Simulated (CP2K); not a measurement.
# A series of single points on HfO₂

System: HfO₂ (Fm-3m, 3 atoms in the cell).
Method: Kohn-Sham DFT of a periodic cell, PBE, GTH-PBE with UZH-TZVP basis, no spin polarisation (CP2K 2026.2).

The 6 runs differ only in the geometry, by an even scaling of the cell at fixed fractional positions. The structure derives from an entry of the Crystallography Open Database.

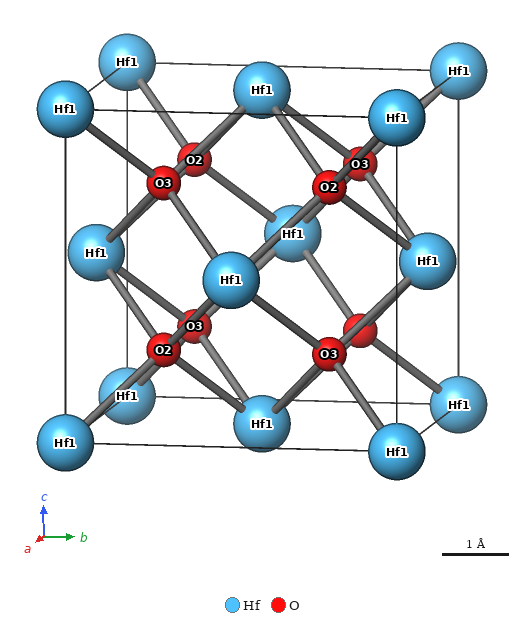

Figure 1. The structure of run 4 (ball-and-stick view of the cell 4 times as large as that of the calculation, set on its symmetry axes, seen slightly off an axis; atoms are numbered from 1 in the order of the input).

### Input of run 4
```
&GLOBAL
  PROJECT hfo2_eos
  RUN_TYPE ENERGY_FORCE
  PRINT_LEVEL LOW
&END GLOBAL
&FORCE_EVAL
  METHOD QS
  STRESS_TENSOR ANALYTICAL
  &DFT
    BASIS_SET_FILE_NAME BASIS_MOLOPT_UZH
    POTENTIAL_FILE_NAME POTENTIAL_UZH
    WFN_RESTART_FILE_NAME previous-RESTART.kp
    &MGRID
      CUTOFF 600
      REL_CUTOFF 60
      NGRIDS 4
    &END MGRID
    &QS
      METHOD GPW
      EPS_DEFAULT 1.0E-10
    &END QS
    &KPOINTS
      SCHEME MONKHORST-PACK 9 9 9
      GAMMA_CENTERED T
      SYMMETRY T
      SYMMETRY_BACKEND SPGLIB
    &END KPOINTS
    &SCF
      SCF_GUESS RESTART
      EPS_SCF 1.0E-6
      MAX_SCF 100
      ADDED_MOS 15
      CHOLESKY OFF
      EPS_EIGVAL 1.0E-7
      &DIAGONALIZATION ON
        ALGORITHM STANDARD
      &END DIAGONALIZATION
      &MIXING ON
        METHOD BROYDEN_MIXING
        ALPHA 0.4
        BETA 1.5
        NBUFFER 8
      &END MIXING
      &SMEAR ON
        METHOD FERMI_DIRAC
        ELECTRONIC_TEMPERATURE 580.23
      &END SMEAR
    &END SCF
    &XC
      &XC_FUNCTIONAL PBE
      &END XC_FUNCTIONAL
    &END XC
    &PRINT
      &KPOINTS ON
      &END KPOINTS
      &MULLIKEN ON
      &END MULLIKEN
      &MO ON
        ENERGIES T
        OCCUPATION_NUMBERS T
        &EACH
          QS_SCF 0
        &END EACH
        ADD_LAST NUMERIC
      &END MO
    &END PRINT
  &END DFT
  &SUBSYS
    &CELL
      A 3.6408045407 0.0000000000 0.0000000000
      B 1.8204022704 3.1530292225 0.0000000000
      C 1.8204022704 1.0510097409 2.9727044593
      PERIODIC XYZ
    &END CELL
    &COORD
      SCALED
      Hf  0.0000000000 0.0000000000 0.0000000000
      O   0.7500000000 0.7500000000 0.7500000000
      O   0.2500000000 0.2500000000 0.2500000000
    &END COORD
    &KIND Hf
      BASIS_SET TZVP-MOLOPT-PBE-GTH-q12
      POTENTIAL GTH-PBE-q12
    &END KIND
    &KIND O
      BASIS_SET TZVP-MOLOPT-PBE-GTH-q6
      POTENTIAL GTH-PBE-q6
    &END KIND
    &PRINT
      &ATOMIC_COORDINATES ON
      &END ATOMIC_COORDINATES
      &CELL ON
      &END CELL
    &END PRINT
  &END SUBSYS
  &PRINT
    &FORCES ON
    &END FORCES
    &STRESS_TENSOR ON
    &END STRESS_TENSOR
  &END PRINT
&END FORCE_EVAL
```

Command:
```bash
OMP_NUM_THREADS=1 cp2k.psmp -i hfo2_eos.inp -o hfo2_eos.out
```

Lattice vectors (Å) and fractional positions of run 4:
```
   3.640805    0.000000    0.000000
   1.820402    3.153029    0.000000
   1.820402    1.051010    2.972704
Hf  0.000000  0.000000  0.000000
O   0.750000  0.750000  0.750000
O   0.250000  0.250000  0.250000
```

Run 3 differs from it as follows:
```diff
-      A 3.6408045407 0.0000000000 0.0000000000
-      B 1.8204022704 3.1530292225 0.0000000000
-      C 1.8204022704 1.0510097409 2.9727044593
+      A 3.5925762854 0.0000000000 0.0000000000
+      B 1.7962881427 3.1112623281 0.0000000000
+      C 1.7962881427 1.0370874427 2.9333262537
```

### Results, with one run withheld

| run | volume per atom (Å³) | free energy per atom, from the lowest run given (meV) | pressure (GPa) | gap on the mesh (eV) |
| --- | --- | --- | --- | --- |
| 1 | 10.483 | 6.11 | 7.23 | 4.19 |
| 2 | 10.706 | 0.00 | 1.64 | 4.12 |
| 3 | 10.929 | ? | ? | ? |
| 4 | 11.375 | 23.01 | −11.94 | 3.94 |
| 5 | 11.598 | 42.21 | −15.59 | 3.88 |
| 6 | 11.821 | 66.10 | −18.84 | 3.82 |

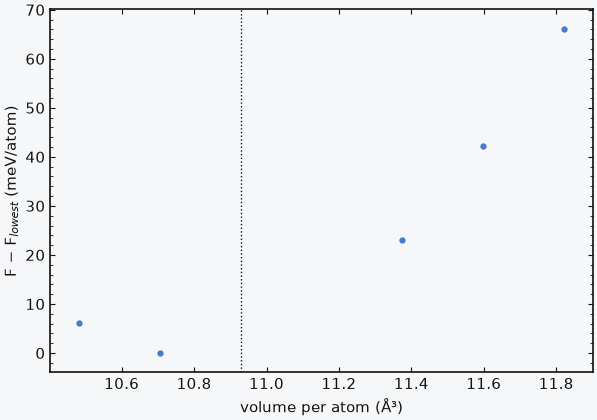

Figure 2. Free energy per atom of the runs given; the dotted line marks run 3.

Estimate the energy of run 3 from the others.

A cubic polynomial in V^(−2/3) (the Birch–Murnaghan form), fitted to the 5 runs given, misses them by at most 0.02 meV per atom. With x = V^(−2/3) − 0.20005 Å⁻², it reads F = 10.409 − 4367.8 x + 4.4092e+05 x² + 3.7796e+05 x³ (meV per atom). At run 3 it gives 1.28 meV per atom, and the run itself gives 1.27. The slope of the fit gives a pressure −dF/dV of −3.39 GPa there, and the run prints −3.37 GPa. The fit has its minimum at 10.776 Å³ per atom, where V d²F/dV² gives 248 GPa: the bulk modulus at this level, since symmetry fixes the shape and the positions. The gap on the mesh goes, without turning, from 4.19 eV in run 1 to 3.82 eV in run 6; run 3 has 4.06 eV. These are gaps of this functional on this mesh, which can miss the band edges; they aren't the measured gap.

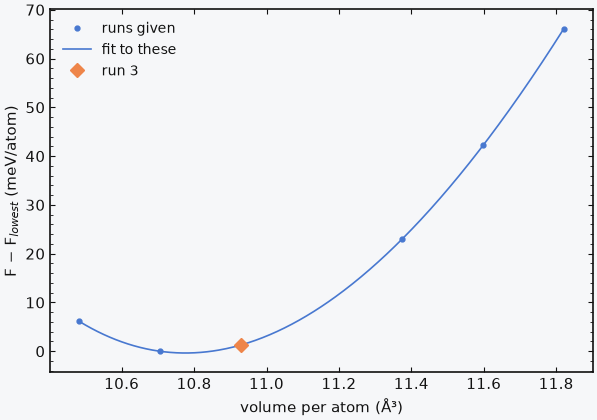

Figure 3. The fit and the withheld run.

### Some lines of the output (run 3)
```
[...]
 MO| E(Fermi):            0.386767 a.u.         10.524453 eV
 MO| Band gap:            0.241075 a.u.          6.559979 eV
 MO| Band gap:            0.234344 a.u.          6.376836 eV
 MO| Band gap:            0.218458 a.u.          5.944536 eV
 MO| Band gap:            0.190543 a.u.          5.184946 eV
 MO| Band gap:            0.156128 a.u.          4.248459 eV
 MO| Band gap:            0.179863 a.u.          4.894327 eV
 MO| Band gap:            0.212391 a.u.          5.779454 eV
 MO| Band gap:            0.225126 a.u.          6.125988 eV
 MO| Band gap:            0.209188 a.u.          5.692294 eV
 MO| Band gap:            0.199342 a.u.          5.424374 eV
 MO| Band gap:            0.200001 a.u.          5.442292 eV
 MO| Band gap:            0.169841 a.u.          4.621608 eV
 MO| Band gap:            0.176228 a.u.          4.795399 eV
```

Notes: Spin–orbit coupling is left out, which matters for Hf.

Cost: 6 timed runs behind this (PBE single point; inputs of 3 atoms) needed 52 to 60 s of wall time each (median 55 s), on one thread of Arm Neoverse V2. The hosts were shared with other jobs.
